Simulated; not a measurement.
# CH4N2OSi: a spread of methods and bases, part 2 of 2

Gaussian basis; the settings change from run to run. Earlier steps stand in the parts before.

## (6) wB97M-V/6-31++G**

in.yaml

```yaml
crystal:
  periodic: [false, false, false]
  atoms:
    - {symbol: O, position_ang: [-0.448268, 2.032339, 0.018982]}
    - {symbol: C, position_ang: [-0.214531, 0.734255, -0.129936]}
    - {symbol: N, position_ang: [-0.013768, 0.101493, -1.244430]}
    - {symbol: Si, position_ang: [0.287314, -1.290495, -0.228825]}
    - {symbol: N, position_ang: [-0.186668, -0.084875, 0.979397]}
    - {symbol: H, position_ang: [-0.422269, 2.415119, -0.868179]}
    - {symbol: H, position_ang: [1.693173, -1.746866, -0.118290]}
    - {symbol: H, position_ang: [-0.623162, -2.454599, -0.332085]}
    - {symbol: H, position_ang: [0.016580, 0.247329, 1.906366]}
basis:
  gaussian: {orbitals: "6-31++G**"}
hamiltonian: {xc: {name: wB97M-V}}
output: {forces: true}
```

On the command line:

```bash
$ dft run in.yaml --threads 2 --pin off --events-out ev --progress --plain --max-ram 4352MiB
```

Standard output:

```text
Functional definition: wB97M-V
  name "wB97M-V"
  cite "Mardirossian & Head-Gordon, J. Chem. Phys. 144, 214110 (2016) doi:10.1063/1.4952647"
  cite "Becke, J. Chem. Phys. 107, 8554 (1997) doi:10.1063/1.475007"
  cite "Vydrov & Van Voorhis, J. Chem. Phys. 133, 244103 (2010) doi:10.1063/1.3521275"
  # Of w^i u^j: cxij and so on, Table III.
  parameter omega = 0.3/bohr
  parameter cx = 0.15
  parameter cx01 = 1.007
  parameter cx10 = 0.259
  parameter css00 = 0.443
  parameter css04 = -1.437
  parameter css10 = -4.535
  parameter css20 = -3.390
  parameter css43 = 4.278
  parameter cos00 = 1.000
  parameter cos10 = 1.358
  parameter cos20 = 2.924
  parameter cos21 = -8.812
  parameter cos60 = -1.390
  parameter cos61 = 9.142
  parameter b = 6.0
  parameter c = 0.01
  gx(w, u) = 1 - cx + cx01*u + cx10*w
  gss(w, u) = css00 + css04*u^4 + css10*w + css20*w^2 + css43*w^4*u^3
  gos(w, u) = cos00 + cos10*w + (cos20 + cos21*u)*w^2 + (cos60 + cos61*u)*w^6
  exchange = spin_sum(e_x_unif_sr(omega)*gx(b97_w, b97_u_x)) + cx*exact_x_sr(omega) + exact_x_lr(omega)
  correlation = spin_sum(e_c_pw_mod_same_spin*gss(b97_w, b97_u_same))
      + integral(e_c_pw_mod_opposite_spin*gos(b97_w_opposite, b97_u_opposite)) + vv10(b, c)
1101 factors; integrals over basis functions are off by at most 1.4e-3 eV
300 factors; integrals over basis functions are off by at most 1.4e-5 eV
mean field evaluation 1: about -13996.1804 eV, gradient 6.4e1 eV
mean field evaluation 2: about -13997.1452 eV, gradient 6.1e1 eV
mean field evaluation 4: about -14004.2008 eV, gradient 3.8e0 eV
mean field evaluation 8: about -14004.3813 eV, gradient 1.6e-1 eV
mean field evaluation 16: about -14004.3814 eV, gradient 2.3e-4 eV
mean field -14004.38143783 eV, -514.6515253295 hartree, gradient 5.3e-5 eV, S^2 0.000000; 0 other end points of the search recorded, 0 dependent functions left out
the calculation of the forces begins
reference -14004.38153127 eV, -514.6515287634 hartree; 23, 23 occupied and 100, 100 virtual orbitals, 1101 factors
Total energy: -14004.38153127 eV, -514.6515287634 hartree
Atom 0 at    -0.448268     2.032339     0.018982 Å, force    -0.063246     0.352050     0.146534 eV/Å
Atom 1 at    -0.214531     0.734255    -0.129936 Å, force    -0.080267     0.134780    -0.042103 eV/Å
Atom 2 at    -0.013768     0.101493    -1.244430 Å, force     0.007341     0.095375    -0.371637 eV/Å
Atom 3 at     0.287314    -1.290495    -0.228825 Å, force     0.217419    -0.855148    -0.092899 eV/Å
Atom 4 at    -0.186668    -0.084875     0.979397 Å, force    -0.069372    -0.033414     0.331935 eV/Å
Atom 5 at    -0.422269     2.415119    -0.868179 Å, force    -0.001617     0.104493    -0.127212 eV/Å
Atom 6 at     1.693173    -1.746866    -0.118290 Å, force    -0.087038     0.051846     0.005524 eV/Å
Atom 7 at    -0.623162    -2.454599    -0.332085 Å, force     0.054418     0.093747     0.010490 eV/Å
Atom 8 at     0.016580     0.247329     1.906366 Å, force     0.022361     0.056272     0.139368 eV/Å
Dipole moment:     0.145128    -0.025254     0.340665 e Å
```

Run time: 12 s. Hardware: 2 threads of Arm Neoverse V1, shared host; peak memory 0.36 GiB.

Largest force 0.887 eV/Å, dipole 1.78 D.

## (7) CAM-B3LYP/6-31G

This run has charge -1, multiplicity 2, density fitting with def2-universal-jkfit, D3(BJ) dispersion.

Changes to in.yaml since step 6:

```diff
@@ -13,4 +13,6 @@
 basis:
-  gaussian: {orbitals: "6-31++G**"}
-hamiltonian: {xc: {name: wB97M-V}}
+  gaussian: {orbitals: 6-31G, fitting: {mean_field: def2-universal-jkfit}}
+total_charge: -1
+magnetization: {spin_polarized: true, initial_magnetization: 1}
+hamiltonian: {xc: {name: CAM-B3LYP}, dispersion: d3bj}
 output: {forces: true}
```

The command is unchanged.

Standard output:

```text
Functional definition: CAM-B3LYP
  name "CAM-B3LYP"
  cite "Yanai, Tew & Handy, Chem. Phys. Lett. 393, 51 (2004) doi:10.1016/j.cplett.2004.06.011"
  cite "Iikura, Tsuneda, Yanai & Hirao, J. Chem. Phys. 115, 3540 (2001) doi:10.1063/1.1383587"
  cite "Becke, Phys. Rev. A 38, 3098 (1988) doi:10.1103/PhysRevA.38.3098"
  cite "Lee, Yang & Parr, Phys. Rev. B 37, 785 (1988) doi:10.1103/PhysRevB.37.785"
  cite "Vosko, Wilk & Nusair, Can. J. Phys. 58, 1200 (1980) doi:10.1139/p80-159"
  parameter alpha = 0.19
  parameter beta = 0.46
  parameter omega = 0.33/bohr
  parameter ac = 0.81
  # Exact exchange under (alpha + beta erf(omega r))/r, Becke's under what is left of 1/r.
  exchange = (1 - alpha - beta)*b88_x + beta*b88_x_sr(omega) + alpha*exact_x + beta*exact_x_lr(omega)
  correlation = (1 - ac)*vwn5_c + ac*lyp_c
506 factors; integrals over basis functions are off by at most 7.4e-2 eV
506 factors; integrals over basis functions are off by at most 3.8e-7 eV
mean field evaluation 1: about -13991.5300 eV, gradient 3.5e1 eV
mean field evaluation 2: about -13986.9646 eV, gradient 5.0e1 eV
mean field evaluation 4: about -13997.2019 eV, gradient 2.7e0 eV
mean field evaluation 8: about -13997.2338 eV, gradient 6.6e-2 eV
mean field evaluation 16: about -13997.2340 eV, gradient 4.6e-4 eV
mean field -13997.23398509 eV, -514.3888612863 hartree, gradient 5.9e-5 eV, S^2 0.752237; 4 other end points of the search recorded, 0 dependent functions left out
the calculation of the forces begins
reference -13997.23410242 eV, -514.3888655978 hartree; 24, 23 occupied and 33, 34 virtual orbitals, 506 factors
Total energy: -13997.37887566 eV, -514.3941859163 hartree
Atom 0 at    -0.448268     2.032339     0.018982 Å, force    -0.390699     2.134277     0.297763 eV/Å
Atom 1 at    -0.214531     0.734255    -0.129936 Å, force    -0.286319     0.004818     0.346992 eV/Å
Atom 2 at    -0.013768     0.101493    -1.244430 Å, force    -0.706792     3.025687    -1.093909 eV/Å
Atom 3 at     0.287314    -1.290495    -0.228825 Å, force     1.991874    -7.563508    -0.333094 eV/Å
Atom 4 at    -0.186668    -0.084875     0.979397 Å, force    -0.646473     2.399874     1.006456 eV/Å
Atom 5 at    -0.422269     2.415119    -0.868179 Å, force    -0.038837     0.439754    -0.457798 eV/Å
Atom 6 at     1.693173    -1.746866    -0.118290 Å, force     0.377763    -0.011488     0.098862 eV/Å
Atom 7 at    -0.623162    -2.454599    -0.332085 Å, force    -0.272409    -0.233127     0.062833 eV/Å
Atom 8 at     0.016580     0.247329     1.906366 Å, force    -0.028108    -0.196287     0.071894 eV/Å
Dipole moment:    -0.106745     1.073467     0.374785 e Å
```

Run time: 3.1 s. Hardware: 2 threads of Arm Neoverse V1, shared host.

Largest force 7.828 eV/Å, ⟨S²⟩ 0.752.

## (8) BLYP/def2-SVP

This run has charge -1, multiplicity 2, atoms shaken by 0.08 Å, D4 dispersion, high accuracy.

in.yaml

```yaml
crystal:
  periodic: [false, false, false]
  atoms:
    - {symbol: O, position_ang: [-0.397775, 2.028366, -0.028224]}
    - {symbol: C, position_ang: [-0.344899, 0.737241, -0.112405]}
    - {symbol: N, position_ang: [0.093262, 0.003136, -1.125136]}
    - {symbol: Si, position_ang: [0.313470, -1.257137, -0.128314]}
    - {symbol: N, position_ang: [-0.280945, -0.166246, 1.025926]}
    - {symbol: H, position_ang: [-0.472984, 2.363234, -0.954383]}
    - {symbol: H, position_ang: [1.744313, -1.797083, -0.073519]}
    - {symbol: H, position_ang: [-0.506727, -2.362166, -0.353178]}
    - {symbol: H, position_ang: [0.134449, 0.276632, 1.918555]}
basis:
  gaussian: {orbitals: def2-SVP}
total_charge: -1
magnetization: {spin_polarized: true, initial_magnetization: 1}
hamiltonian: {xc: {name: BLYP}, dispersion: d4}
accuracy: high
output: {forces: true}
```

The command is unchanged.

Standard output:

```text
Functional definition: BLYP
  name "BLYP"
  cite "Becke, Phys. Rev. A 38, 3098 (1988) doi:10.1103/PhysRevA.38.3098"
  cite "Lee, Yang & Parr, Phys. Rev. B 37, 785 (1988) doi:10.1103/PhysRevB.37.785"
  parameter beta = 0.0042
  parameter a = 0.04918
  parameter b = 0.132
  parameter c = 0.2533
  parameter d = 0.349
  exchange = b88_x(beta = beta)
  correlation = lyp_c(a = a, b = b, c = c, d = d)
2190 factors; integrals over basis functions are off by at most 3.9e-9 eV
mean field evaluation 1: about -13985.4186 eV, gradient 4.5e1 eV
mean field evaluation 2: about -13916.8991 eV, gradient 1.1e2 eV
mean field evaluation 4: about -13994.1986 eV, gradient 1.0e1 eV
mean field evaluation 8: about -13994.6714 eV, gradient 7.6e-1 eV
mean field evaluation 16: about -13994.6661 eV, gradient 1.8e-3 eV
mean field evaluation 32: about -13993.8028 eV, gradient 5.6e0 eV
mean field -13994.66608389 eV, -514.2944926576 hartree, gradient 5.0e-9 eV, S^2 0.751866; 5 other end points of the search recorded, 0 dependent functions left out
the calculation of the forces begins
reference -13994.66614253 eV, -514.2944948124 hartree; 24, 23 occupied and 70, 71 virtual orbitals, 2190 factors
Total energy: -13995.18784148 eV, -514.3136668954 hartree
Atom 0 at    -0.397775     2.028366    -0.028224 Å, force    -0.520300     2.693314     1.613739 eV/Å
Atom 1 at    -0.344899     0.737241    -0.112405 Å, force    -0.406637    -3.573697     0.159249 eV/Å
Atom 2 at     0.093262     0.003136    -1.125136 Å, force    -0.214976     3.317224    -4.554019 eV/Å
Atom 3 at     0.313470    -1.257137    -0.128314 Å, force     3.407382    -3.292680     0.992634 eV/Å
Atom 4 at    -0.280945    -0.166246     1.025926 Å, force    -1.151309     3.423711     4.107118 eV/Å
Atom 5 at    -0.472984     2.363234    -0.954383 Å, force     0.457649     0.645209    -1.256277 eV/Å
Atom 6 at     1.744313    -1.797083    -0.073519 Å, force     0.156838    -0.355074    -0.325093 eV/Å
Atom 7 at    -0.506727    -2.362166    -0.353178 Å, force    -1.397515    -2.173335    -0.202961 eV/Å
Atom 8 at     0.134449     0.276632     1.918555 Å, force    -0.331131    -0.684672    -0.534390 eV/Å
Dipole moment:    -0.059907     0.111132     0.182234 e Å
```

Run time: 10 s. Hardware: 2 threads of Arm Neoverse V1, shared host; peak memory 0.33 GiB.

Largest force 5.638 eV/Å, ⟨S²⟩ 0.752.

## (9) HF/aug-cc-pVTZ

Set apart from the defaults: atoms shaken by 0.03 Å.

in.yaml

```yaml
crystal:
  periodic: [false, false, false]
  atoms:
    - {symbol: O, position_ang: [-0.407281, 2.007210, -0.023729]}
    - {symbol: C, position_ang: [-0.251938, 0.685199, -0.118388]}
    - {symbol: N, position_ang: [-0.027620, 0.105972, -1.254563]}
    - {symbol: Si, position_ang: [0.265404, -1.308748, -0.212939]}
    - {symbol: N, position_ang: [-0.147517, -0.090827, 0.997293]}
    - {symbol: H, position_ang: [-0.349459, 2.421980, -0.888777]}
    - {symbol: H, position_ang: [1.681696, -1.710305, -0.112748]}
    - {symbol: H, position_ang: [-0.656486, -2.480893, -0.336234]}
    - {symbol: H, position_ang: [0.003586, 0.174300, 1.907481]}
basis:
  gaussian: {orbitals: aug-cc-pVTZ}
hamiltonian: {xc: {name: HF}}
output: {forces: true}
```

The command is unchanged.

Standard output:

```text
Functional definition: HF
  name "HF"
  cite "Fock, Z. Phys. 61, 126 (1930) doi:10.1007/BF01340294"
  parent pbe
  exchange = exact_x
  correlation = 0
1725 factors; their error is unknown
mean field evaluation 1: about -13954.2082 eV, gradient 4.9e1 eV
mean field evaluation 2: about -13958.0024 eV, gradient 2.6e1 eV
mean field evaluation 4: about -13959.2693 eV, gradient 2.0e0 eV
mean field evaluation 8: about -13959.2786 eV, gradient 6.1e-2 eV
mean field -13959.50799611 eV, -513.0024567627 hartree, gradient 2.3e-5 eV, S^2 0.000000; 0 other end points of the search recorded, 0 dependent functions left out
the calculation of the forces begins
reference -13959.50799611 eV, -513.0024567627 hartree; 23, 23 occupied and 303, 303 virtual orbitals, 1725 factors
Total energy: -13959.50799611 eV, -513.0024567627 hartree
Atom 0 at    -0.407281     2.007210    -0.023729 Å, force    -0.308612    -0.191970     0.186402 eV/Å
Atom 1 at    -0.251938     0.685199    -0.118388 Å, force     1.103585     2.758100    -1.707812 eV/Å
Atom 2 at    -0.027620     0.105972    -1.254563 Å, force    -0.506520    -1.377210     2.399065 eV/Å
Atom 3 at     0.265404    -1.308748    -0.212939 Å, force     0.064687    -0.068353    -0.753475 eV/Å
Atom 4 at    -0.147517    -0.090827     0.997293 Å, force    -0.696014    -1.305947    -2.441022 eV/Å
Atom 5 at    -0.349459     2.421980    -0.888777 Å, force    -0.056719    -0.809950     0.744011 eV/Å
Atom 6 at     1.681696    -1.710305    -0.112748 Å, force    -0.125785    -0.213814    -0.012338 eV/Å
Atom 7 at    -0.656486    -2.480893    -0.336234 Å, force     0.351185     0.341171     0.136532 eV/Å
Atom 8 at     0.003586     0.174300     1.907481 Å, force     0.174194     0.867973     1.448637 eV/Å
Dipole moment:     0.107418    -0.082803     0.403796 e Å
```

Wall time 11 s (2 threads of Arm Neoverse V1, shared host); peak memory 1.3 GiB.

Largest force 3.427 eV/Å, dipole 2.05 D.

## (10) All runs side by side

```tsv
level	charge	multiplicity	geometry	functions	energy (eV)	time
wB97/aug-cc-pVDZ	0	1	shaken, point charge	155	-14002.510	9 s
r2SCAN0/6-31G	1	2	relaxed	57	-13987.718	3.2 s
BLYP/6-31G	0	1	relaxed	57	-14000.780	0.75 s
LC-wPBE/6-31G*	0	1	relaxed, point charge	87	-13999.733	0.8 s
wB97M-V/6-31++G**	0	1	relaxed	123	-14004.382	12 s
CAM-B3LYP/6-31G	-1	2	relaxed	57	-13997.379	3.1 s
BLYP/def2-SVP	-1	2	shaken	94	-13995.188	10 s
HF/aug-cc-pVTZ	0	1	shaken	326	-13959.508	11 s
```

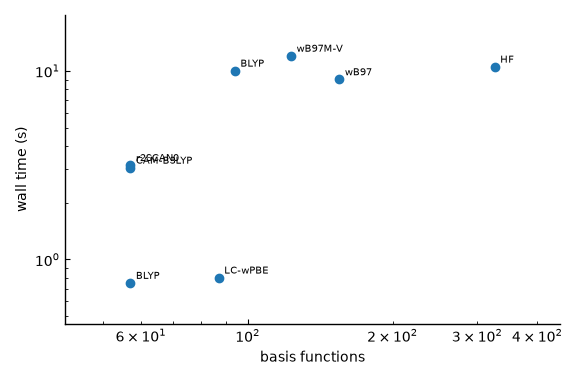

Wall time against the number of basis functions (shared host).

## (11) Summary of results

This closing draws on all 2 parts.

| quantity | value |
| --- | --- |
| runs | 8 |
| quickest | BLYP/6-31G, 0.75 s |
| slowest | wB97M-V/6-31++G**, 12 s |
| spread of total energies, same state and geometry | 3.6 eV |

In words: wB97M-V/6-31++G** took 16 times as long as BLYP/6-31G. The jobs differ in tasks and options as well as level. The totals spread over 4 eV; they can't be compared across methods or bases. At the PBE0-D4/def2-TZVP geometry and in the same state, runs without warnings or point charges leave forces up to 0.89 eV/Å (wB97M-V/6-31++G**), against 3.4 eV/Å where the atoms were moved.
